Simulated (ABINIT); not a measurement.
## Beyond one shot: WSe2 (P6_3/mmc)

Aim: iterate the self-energy on WSe2 (P6_3/mmc) and follow the gap from cycle to cycle.

Program: ABINIT 10.8.3. Level of theory: PBE and many-body steps on it, plane waves. Results are calculated unless marked as measured.

The database entry behind the starting cell differs from later determinations by our own check (a about 0.2 % long), so it need not match the best structure at ambient conditions.

### Step 1. Starting point

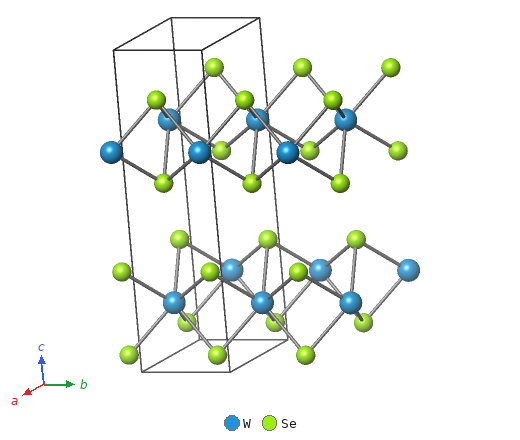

The cell as given, from a free direction (tungsten blue, selenium green). 2×3×1 cells are drawn.

Structure file:

```cif
data_structure
_symmetry_space_group_name_H-M 'P 1'
_symmetry_Int_Tables_number 1
_cell_length_a 3.2900
_cell_length_b 3.2900
_cell_length_c 12.9700
_cell_angle_alpha 90.000
_cell_angle_beta 90.000
_cell_angle_gamma 120.000
_cell_volume 121.58
loop_
_atom_site_label
_atom_site_type_symbol
_atom_site_fract_x
_atom_site_fract_y
_atom_site_fract_z
_atom_site_occupancy
W1 W 0.33333 0.66667 0.25000 1
W2 W 0.66667 0.33333 0.75000 1
Se3 Se 0.33333 0.66667 0.62100 1
Se4 Se 0.66667 0.33333 0.12100 1
Se5 Se 0.33333 0.66667 0.87900 1
Se6 Se 0.66667 0.33333 0.37900 1
```

The cell and positions come from the Crystallography Open Database and are kept as given unless a step says otherwise. Spin-orbit coupling is left out unless a step names it.

### Step 2. Empty states on the mesh, 3×3×1 mesh, 190 bands

This step: ABINIT 10.8.3; DFT, PBE, plane waves, norm-conserving pseudopotentials.

The sums over transitions need many empty states on a uniform mesh; this step solves for them.

Contents of run.abi:

```
acell 3*1.0 Angstrom
rprim 
  3.290000000028 -0.000000000007 0.000000000000
  -1.645000000008 2.849223578479 0.000000000000
  0.000000000000 0.000000000000 12.970000000000
ntypat 2
znucl 74 34
natom 6
typat 1 1 2 2 2 2
xred 
  0.333333333333 0.666666666667 0.250000000000
  0.666666666667 0.333333333333 0.750000000000
  0.333333333333 0.666666666667 0.621000000000
  0.666666666667 0.333333333333 0.121000000000
  0.333333333333 0.666666666667 0.879000000000
  0.666666666667 0.333333333333 0.379000000000
pp_dirpath "pseudos"
pseudos "W.upf, Se.upf"
ecut 58
ngkpt 3 3 1
nshiftk 1
shiftk 0 0 0
kptopt 1
chksymbreak 0
iscf -2
irdden 1
istwfk *1
nband 190
nbdbuf 16
tolwfr 1e-09
nstep 60
prtvol 0
indata_prefix "in"
outdata_prefix "out"
tmpdata_prefix "tmp"
```

Run with:

```sh
$ OMP_NUM_THREADS=1 mpirun -n 3 abinit run.abi > log
```

Numbers of over 12 decimals in the logs are rounded to 6 here.

What it wrote:

```text
.Version 10.8.3 of ABINIT. v10.8.2 released Aug 2026.

 Symmetries : space group P6_3/m m c (#194); Bravais hP (primitive hexag.)
[... echo of the input left out ...]
== DATASET  1 ==================================================================
-   mpi_nproc: 3, omp_nthreads: 1 (-1 if OMP is not activated)

--- !DatasetInfo
iteration_state: {dtset: 1, }
dimensions: {natom: 6, nkpt: 3, mband: 190, nsppol: 1, nspinor: 1, nspden: 1, mpw: 17365, }
cutoff_energies: {ecut:  58.0, pawecutdg:  -1.0, }
[...]
2.00544    2.00544    2.00722    2.00722    2.03998    2.09084    2.14343    2.14343
   2.17516    2.17564    2.17564    2.18537    2.18537    2.19063    2.22691    2.25147
   2.25164    2.26027    2.26407    2.26701    2.27726    2.28548
 prteigrs : prtvol=0 or 1, do not print more k-points.

== END DATASET(S) ==============================================================
================================================================================

 -outvars: echo values of variables after computation  --------
            nband         190
             nkpt           3
          spgroup         194
 [... the other variables as echoed above ...]

 Calculation completed.
```

Elapsed: 3.2 min, on 3 MPI ranks of Arm Neoverse V1, shared host; peak memory 0.5 GiB; 9.7 min of CPU time.

Numbers from this step:

```
gap                                                           : 1.330 eV
k of the valence top                                          : 0, 0, 0
k of the conduction bottom                                    : 0.3333, 0.3333, 0
least direct gap                                              : 1.524 eV
k points computed                                             : 3
lowest point of the top converged band, above the valence top : 43.62 eV
```

On this mesh the gap is 1.330 eV.

The density comes from a self-consistent run that is not shown.

### Step 3. Screening, 3×3×1 mesh, 174 bands, screening to 106.1 eV

The RPA dielectric matrix is built and inverted for each q.

This step: RPA screening on PBE, plane waves, norm-conserving pseudopotentials.

Edit run.abi of step 2 so:

```diff
@@ -24,10 +24,11 @@
 chksymbreak 0
-iscf -2
-irdden 1
 istwfk *1
-nband 190
-nbdbuf 16
-tolwfr 1e-09
-nstep 60
-prtvol 0
+occopt 1
+irdwfk 1
+optdriver 3
+nband 174
+ecuteps 3.9
+inclvkb 2
+awtr 1
+symchi 1
 indata_prefix "in"
```

Run with:

```sh
$ OMP_NUM_THREADS=1 mpirun -n 4 abinit run.abi > log
```

What it wrote:

```text
.Version 10.8.3 of ABINIT. v10.8.2 released Aug 2026.

 Symmetries : space group P6_3/m m c (#194); Bravais hP (primitive hexag.)
[... echo of the input left out ...]
== DATASET  1 ==================================================================
-   mpi_nproc: 4, omp_nthreads: 1 (-1 if OMP is not activated)

--- !DatasetInfo
iteration_state: {dtset: 1, }
dimensions: {natom: 6, nkpt: 3, mband: 174, nsppol: 1, nspinor: 1, nspden: 1, mpw: 17365, }
cutoff_energies: {ecut:  58.0, pawecutdg:  -1.0, }
electrons: {nelect:   1.24000000E+02, charge:   0.00000000E+00, occopt:   1.00000000E+00, tsmear:   1.00000000E-02, }

 SCREENING: Calculation of the susceptibility and dielectric matrices

 Based on a program developped by R.W. Godby, V. Olevano, G. Onida, and L. Reining.
 Incorporated in ABINIT by V. Olevano, G.-M. Rignanese, and M. Torrent.
.Using double precision arithmetic ; gwpc =  8

[... cell and pseudopotentials left out ...]
--------------------------------------------------------------------------------

 ==== K-mesh for the wavefunctions ====
 Number of points in the irreducible wedge :     3
[... list of points left out ...]
 Together with 24 symmetry operations and time-reversal symmetry
 yields     9 points in the full Brillouin Zone.

 ==== Q-mesh for the screening function ====
 Number of points in the irreducible wedge :     3
[... list of points left out ...]
 Together with 24 symmetry operations and time-reversal symmetry
 yields     9 points in the full Brillouin Zone.

 setmesh: FFT mesh size selected  =    24x   24x  108
          total number of points  =        62208

 vcoul_init : cutoff-mode = AUXILIARY_FUNCTION
 q-points for optical limit:   1
     1)      0.000010    0.000020    0.000030

- screening: taking advantage of time-reversal symmetry
- Maximum band index for partially occupied states nbvw = 62
- Remaining bands to be divided among processors   nbcw = 112
- Number of bands treated by each node ~28

 Number of electrons calculated from density =  124.0000; Expected =  124.0000
 average of density, n =  0.151134
 r_s =    1.1646
 omega_plasma =   37.5005 [eV]

 calculating chi0 at frequencies [eV] :
  1    0.000000E+00    0.000000E+00
  2    0.000000E+00    3.750049E+01

--------------------------------------------------------------------------------
  q-point number  1        q = ( 0.000000, 0.000000, 0.000000) [r.l.u.]
--------------------------------------------------------------------------------
[... chi0 elements left out ...]
 For q-point:  0.000010 0.000020 0.000030
  dielectric constant =  18.8653
  dielectric constant without local fields =  21.0123

  Average fulfillment of the sum rule on Im[epsilon] for q-point    1 :     40.31  [%]
[... wings left out ...]
  q-point number  2        q = ( 0.333333, 0.000000, 0.000000) [r.l.u.]
--------------------------------------------------------------------------------
[... chi0 elements left out ...]
  Average fulfillment of the sum rule on Im[epsilon] for q-point    2 :     38.07  [%]

 [... 1 further q-points ...]
```

The job ended after 2.2 min (4 MPI ranks; peak memory 2.5 GiB; 8.8 min of CPU time).

This step gave:

```yaml
eps_infinity_with_local_fields_on_this_mesh_along_the_program_s_q_direction: 18.87
the_same_without_local_fields: 21.01
plasma_frequency: 37.50 eV
plane_waves_in_the_screening_matrix: 291
```

Local fields lower ε∞ by 10 %. On a Γ-centred mesh this coarse the value itself is usually too large, while a short band sum pulls it down.

### Step 4. G0W0

The self-energy is evaluated for the states that the input lists, and the levels follow from it, in one-shot runs by the linearised quasiparticle equation.

This step: G0W0 on PBE, plane waves, norm-conserving pseudopotentials.

Edit run.abi of step 3 so:

```diff
@@ -27,8 +27,17 @@
 irdwfk 1
-optdriver 3
+optdriver 4
 nband 174
+gwcalctyp 0
+ecutsigx 58
+symsigma 1
+nkptgw 2
+kptgw 
+  0.0000000000 0.0000000000 0.0000000000
+  0.3333333333 0.3333333333 0.0000000000
+bdgw 
+  61 64
+  61 64
 ecuteps 3.9
-inclvkb 2
-awtr 1
-symchi 1
+irdscr 1
+ppmodel 1
 indata_prefix "in"
```

What it wrote:

```text
.Version 10.8.3 of ABINIT. v10.8.2 released Aug 2026.

 Symmetries : space group P6_3/m m c (#194); Bravais hP (primitive hexag.)
[... echo of the input left out ...]
== DATASET  1 ==================================================================
-   mpi_nproc: 4, omp_nthreads: 1 (-1 if OMP is not activated)

--- !DatasetInfo
iteration_state: {dtset: 1, }
dimensions: {natom: 6, nkpt: 3, mband: 174, nsppol: 1, nspinor: 1, nspden: 1, mpw: 17365, }
cutoff_energies: {ecut:  58.0, pawecutdg:  -1.0, }
electrons: {nelect:   1.24000000E+02, charge:   0.00000000E+00, occopt:   1.00000000E+00, tsmear:   1.00000000E-02, }

 SIGMA: Calculation of the GW corrections

 Based on a program developped by R.W. Godby, V. Olevano, G. Onida, and L. Reining.
 Incorporated in ABINIT by V. Olevano, G.-M. Rignanese, and M. Torrent.
.Using double precision arithmetic ; gwpc =  8

[... cell and pseudopotentials left out ...]
--------------------------------------------------------------------------------

 ==== K-mesh for the wavefunctions ====
 Number of points in the irreducible wedge :     3
[... list of points left out ...]
 Together with 24 symmetry operations and time-reversal symmetry
 yields     9 points in the full Brillouin Zone.

 ==== Q-mesh for screening function ====
 Number of points in the irreducible wedge :     3
[... list of points left out ...]
 Together with 24 symmetry operations and time-reversal symmetry
 yields     9 points in the full Brillouin Zone.

 vcoul_init : cutoff-mode = AUXILIARY_FUNCTION
 q-points for optical limit:   1
     1)      0.000010    0.000020    0.000030
 setmesh: FFT mesh size selected  =    40x   40x  180
          total number of points  =       288000

 Number of electrons calculated from density =  124.0000; Expected =  124.0000
 average of density, n =  0.151134
 r_s =    1.1646
 omega_plasma =   37.5005 [eV]

 === KS Band Gaps ===
  >>>> For spin  1
   Minimum direct gap =   1.5238 [eV], located at k-point      :   0.3333  0.3333  0.0000
   Fundamental gap    =   1.3302 [eV], Top of valence bands at :   0.0000  0.0000  0.0000
                                       Bottom of conduction at :   0.3333  0.3333  0.0000
 SIGMA fundamental parameters:
 PLASMON POLE MODEL  1
 number of plane-waves for SigmaX                17365
 number of plane-waves for SigmaC and W            291
 number of plane-waves for wavefunctions         17365
 number of bands                                   174
 number of independent spin polarizations            1
 number of spinorial components                      1
 number of k-points in IBZ                           3
 number of q-points in IBZ                           3
 number of symmetry operations                      24
 number of k-points in BZ                            9
 number of q-points in BZ                            9
 number of frequencies for dSigma/dE                 9
 frequency step for dSigma/dE [eV]                0.25
 number of omega for Sigma on real axis              0
 max omega for Sigma on real axis  [eV]           0.00
 zcut for avoiding poles [eV]                     0.10

 EPSILON^-1 parameters (SCR file):
 dimension of the eps^-1 matrix on file            291
 dimension of the eps^-1 matrix used               291
 number of plane-waves for wavefunctions         17365
 number of bands                                   174
 number of q-points in IBZ                           3
 number of frequencies                               2
 number of real frequencies                          1
 number of imag frequencies                          1

 matrix elements of self-energy operator (all in [eV])

 Perturbative Calculation

--- !SelfEnergy_ee
iteration_state: {dtset: 1, }
kpoint     : [   0.000,    0.000,    0.000, ]
spin       : 1
KS_gap     :    2.641
QP_gap     :    3.117
Delta_QP_KS:    0.477
data: !SigmaeeData |
     Band     E0 <VxcDFT>   SigX SigC(E0)      Z dSigC/dE  Sig(E)    E-E0       E
       61   8.758 -14.826 -17.379   2.401   0.804  -0.244 -14.948  -0.122   8.636
       62   9.827 -16.046 -16.694   1.098   0.796  -0.257 -15.689   0.357  10.184
       63  12.468 -15.994 -11.310  -3.644   0.801  -0.248 -15.161   0.834  13.302
       64  12.468 -15.994 -11.310  -3.644   0.801  -0.248 -15.161   0.834  13.302

--- !SelfEnergy_ee
iteration_state: {dtset: 1, }
kpoint     : [   0.333,    0.333,    0.000, ]
spin       : 1
KS_gap     :    1.524
QP_gap     :    2.141
Delta_QP_KS:    0.617
data: !SigmaeeData |
     Band     E0 <VxcDFT>   SigX SigC(E0)      Z dSigC/dE  Sig(E)    E-E0       E
       61   9.388 -14.952 -16.073   1.414   0.796  -0.257 -14.718   0.234   9.621
       62   9.634 -15.594 -16.603   1.400   0.795  -0.258 -15.283   0.311   9.944
       63  11.158 -16.260 -11.196  -3.893   0.792  -0.263 -15.333   0.928  12.085
       64  11.158 -16.260 -11.196  -3.893   0.792  -0.263 -15.333   0.928  12.085

== END DATASET(S) ==============================================================
================================================================================

 -outvars: echo values of variables after computation  --------
           etotal      0.0000000000E+00
            nband         174
             nkpt           3
          spgroup         194
 [... the other variables as echoed above ...]

 Calculation completed.
```

The job ended after 16 s (4 MPI ranks; peak memory 1.9 GiB; 64 s of CPU time).

This step gave:

* G0W0 gap on the points computed: 1.901 eV
* starting gap on the mesh: 1.330 eV
* k of the valence top: 0, 0, 0
* k of the conduction bottom: 0.3333, 0.3333, 0
* Z at the valence top: 0.796
* Z at the conduction bottom: 0.792
* least direct G0W0 gap on the computed points: 2.141 eV

The gap on the mesh goes from 1.33 eV to 1.90 eV, a correction of +0.57 eV.

### Step 5. evGW0, cycle 1

This step: evGW0 on PBE, plane waves, norm-conserving pseudopotentials.

Edit run.abi of step 4 so:

```diff
@@ -29,12 +29,14 @@
 nband 174
-gwcalctyp 0
+gwcalctyp 10
 ecutsigx 58
 symsigma 1
-nkptgw 2
+nkptgw 3
 kptgw 
   0.0000000000 0.0000000000 0.0000000000
+  0.3333333333 0.0000000000 0.0000000000
   0.3333333333 0.3333333333 0.0000000000
 bdgw 
-  61 64
-  61 64
+  49 68
+  49 68
+  49 68
 ecuteps 3.9
```

What it wrote:

```text
.Version 10.8.3 of ABINIT. v10.8.2 released Aug 2026.

 Symmetries : space group P6_3/m m c (#194); Bravais hP (primitive hexag.)
[... echo of the input left out ...]
== DATASET  1 ==================================================================
-   mpi_nproc: 4, omp_nthreads: 1 (-1 if OMP is not activated)

--- !DatasetInfo
iteration_state: {dtset: 1, }
dimensions: {natom: 6, nkpt: 3, mband: 174, nsppol: 1, nspinor: 1, nspden: 1, mpw: 17365, }
cutoff_energies: {ecut:  58.0, pawecutdg:  -1.0, }
electrons: {nelect:   1.24000000E+02, charge:   0.00000000E+00, occopt:   1.00000000E+00, tsmear:   1.00000000E-02, }

 SIGMA: Calculation of the GW corrections

 Based on a program developped by R.W. Godby, V. Olevano, G. Onida, and L. Reining.
 Incorporated in ABINIT by V. Olevano, G.-M. Rignanese, and M. Torrent.
.Using double precision arithmetic ; gwpc =  8

[... cell and pseudopotentials left out ...]
--------------------------------------------------------------------------------

 ==== K-mesh for the wavefunctions ====
 Number of points in the irreducible wedge :     3
[... list of points left out ...]
 Together with 24 symmetry operations and time-reversal symmetry
 yields     9 points in the full Brillouin Zone.

 ==== Q-mesh for screening function ====
 Number of points in the irreducible wedge :     3
[... list of points left out ...]
 Together with 24 symmetry operations and time-reversal symmetry
 yields     9 points in the full Brillouin Zone.

 vcoul_init : cutoff-mode = AUXILIARY_FUNCTION
 q-points for optical limit:   1
     1)      0.000010    0.000020    0.000030
 setmesh: FFT mesh size selected  =    40x   40x  180
          total number of points  =       288000

 Number of electrons calculated from density =  124.0000; Expected =  124.0000
[...]
--- !SelfEnergy_ee
iteration_state: {dtset: 1, }
kpoint     : [   0.333,    0.000,    0.000, ]
spin       : 1
KS_gap     :    2.996
QP_gap     :    3.570
Delta_QP_KS:    0.574
data: !SigmaeeData |
     Band     E_DFT   <VxcDFT>   E(N-1)  <Hhartree>   SigX  SigC[E(N-1)]    Z     dSigC/dE  Sig[E(N)]  DeltaE  E(N)_pert E(N)_diago
[...]
--- !SelfEnergy_ee
iteration_state: {dtset: 1, }
kpoint     : [   0.333,    0.333,    0.000, ]
spin       : 1
KS_gap     :    1.524
QP_gap     :    2.141
Delta_QP_KS:    0.617
data: !SigmaeeData |
     Band     E_DFT   <VxcDFT>   E(N-1)  <Hhartree>   SigX  SigC[E(N-1)]    Z     dSigC/dE  Sig[E(N)]  DeltaE  E(N)_pert E(N)_diago
[...]
67    12.912   -16.101    12.912    29.013   -10.921    -4.064     0.796    -0.256   -15.212     0.889    13.801    14.029
       68    12.940   -15.732    12.940    28.672   -10.521    -4.054     0.800    -0.249   -14.806     0.926    13.866    14.097

 New Fermi energy :        4.149453E-01 Ha ,    1.129124E+01 eV

 === QP Band Gaps ===
  >>>> For spin  1
   Minimum direct gap =   2.3041 [eV], located at k-point      :   0.3333  0.3333  0.0000
   Fundamental gap    =   2.0305 [eV], Top of valence bands at :   0.0000  0.0000  0.0000
                                       Bottom of conduction at :   0.3333  0.0000  0.0000

 writing QP data on file : out_QPS

 Convergence of QP corrections
 >>>>> For spin  1 <<<<<
.  kptgw no:  1; Maximum DeltaE = (   0.000   0.000) for band index: 15
.  kptgw no:  2; Maximum DeltaE = (   0.000   0.000) for band index: 17
.  kptgw no:  3; Maximum DeltaE = (   0.150   0.001) for band index: 15

== END DATASET(S) ==============================================================
================================================================================

 -outvars: echo values of variables after computation  --------
           etotal      0.0000000000E+00
            nband         174
             nkpt           3
          spgroup         194
 [... the other variables as echoed above ...]

 Calculation completed.
```

Wall time 84 s (4 MPI ranks); peak memory 3.2 GiB; 5.6 min of CPU time.

This step gave:

```
quasiparticle gap on the points computed              : 2.030 eV
gap of the density functional on the mesh             : 1.330 eV
k of the valence top                                  : 0, 0, 0
k of the conduction bottom                            : 0.3333, 0, 0
Z at the valence top                                  : 0.796
Z at the conduction bottom                            : 0.799
least direct quasiparticle gap on the computed points : 2.304 eV
```

Against G0W0 in ABINIT (3×3×1 mesh, 174 bands, screening to 106.1 eV, Godby-Needs plasmon pole), the gap moves by +0.129 eV. This first cycle still uses the starting levels; it takes the full correction, at all points of the mesh, and its linearised value is 1.901 eV.

### Step 6. evGW0, cycle 2

The corrected levels of the last cycle go back in.

Edit run.abi of step 5 so:

```diff
@@ -44,2 +44,3 @@
 ppmodel 1
+irdqps 1
 indata_prefix "in"
```

What it wrote:

```text
.Version 10.8.3 of ABINIT. v10.8.2 released Aug 2026.

 Symmetries : space group P6_3/m m c (#194); Bravais hP (primitive hexag.)
[... echo of the input left out ...]
== DATASET  1 ==================================================================
-   mpi_nproc: 4, omp_nthreads: 1 (-1 if OMP is not activated)

--- !DatasetInfo
iteration_state: {dtset: 1, }
dimensions: {natom: 6, nkpt: 3, mband: 174, nsppol: 1, nspinor: 1, nspden: 1, mpw: 17365, }
cutoff_energies: {ecut:  58.0, pawecutdg:  -1.0, }
[...]
Convergence of QP corrections
 >>>>> For spin  1 <<<<<
.  kptgw no:  1; Maximum DeltaE = (   0.000   0.000) for band index: 19
.  kptgw no:  2; Maximum DeltaE = (   0.000   0.000) for band index: 20
.  kptgw no:  3; Maximum DeltaE = (  -0.024   0.000) for band index: 20

== END DATASET(S) ==============================================================
================================================================================

 -outvars: echo values of variables after computation  --------
           etotal      0.0000000000E+00
            nband         174
             nkpt           3
          spgroup         194
 [... the other variables as echoed above ...]

 Calculation completed.
```

It took 84 s on 4 MPI ranks; peak memory 3.2 GiB; 5.6 min of CPU time.

Numbers from this step:

```yaml
quasiparticle_gap_on_the_points_computed: 1.957 eV
gap_of_the_density_functional_on_the_mesh: 1.330 eV
k_of_the_valence_top: 0, 0, 0
k_of_the_conduction_bottom: 0.3333, 0.3333, 0
least_direct_quasiparticle_gap_on_the_computed_points: 2.195 eV
```

Against the cycle before, the gap moves by −0.073 eV.

(Continued in part 2 of 3.)

[Paths, hosts, dates, memory and timing lines, banners, echoed tables and standing remarks are left out of the program output.]

[Logs are printed without paths, hosts, clocks, repeated set-up lines and the standing remarks that a program may print on its own settings, such as how far it seeks lower states.]

[Runs of the session that timed out or met a known fault of the program may be left out.]

[Hosts, paths, dates, database ids (printed as entryN), source tags and the programs' standing remarks are cut or masked in the printed files.]

[G0W0 gaps are taken among the corrected bands and points alone; a level outside them can change the order at an edge.]

[Where the unnamed code stands beside ABINIT at settings called matched, ABINIT's density can come from a denser mesh and the files from another edition; pairs whose starting gaps differed by over 0.03 eV were left out, so agreement reads better than it is.]
